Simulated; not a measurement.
# How the magnetic order of MnF₂ melts

MnF₂, orthorhombic, space group Pbcn (No. 60), with a = 4.938 Å, b = 5.807 Å and c = 5.362 Å. Classical Heisenberg spins (864 of them), simulated by Monte Carlo with exchange couplings computed with PBEsol with a Hubbard term (U − J = 4.0 eV on Mn, a chosen value on which the result depends).

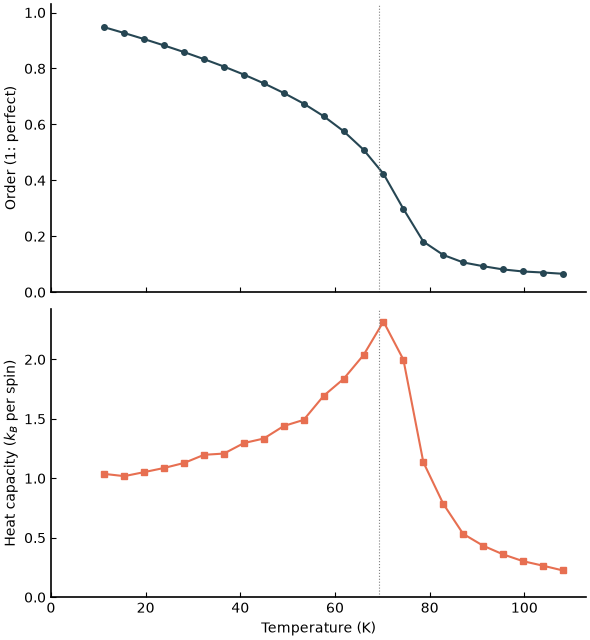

The heat capacity peaks near 69 K, where the antiferromagnetic order breaks down; the grid of temperatures makes this uncertain by some 4 K. Mean-field theory with the same couplings puts the transition at 94 K, about 40 % higher, because it leaves out the fluctuations of neighbouring spins. Couplings and temperature belong to the order that was computed; the real material may order differently. Above the peak a little order remains because the simulated piece of crystal is finite, and the scatter of the points is statistical. Towards low temperature the heat capacity tends to one k_B per spin, not to zero: the spins are classical vectors.

The run says nothing on whether this crystal structure is the stable one.

The run (SCF, exchange couplings and bands, from a saved state, PBEsol+U, spin-polarised, MnF2, 12 atoms, k-mesh 6×4×4, cutoff 420 eV) took 7.4 min on 4 threads of Arm Neoverse V2, shared host. The earlier runs whose files it reads are not counted.
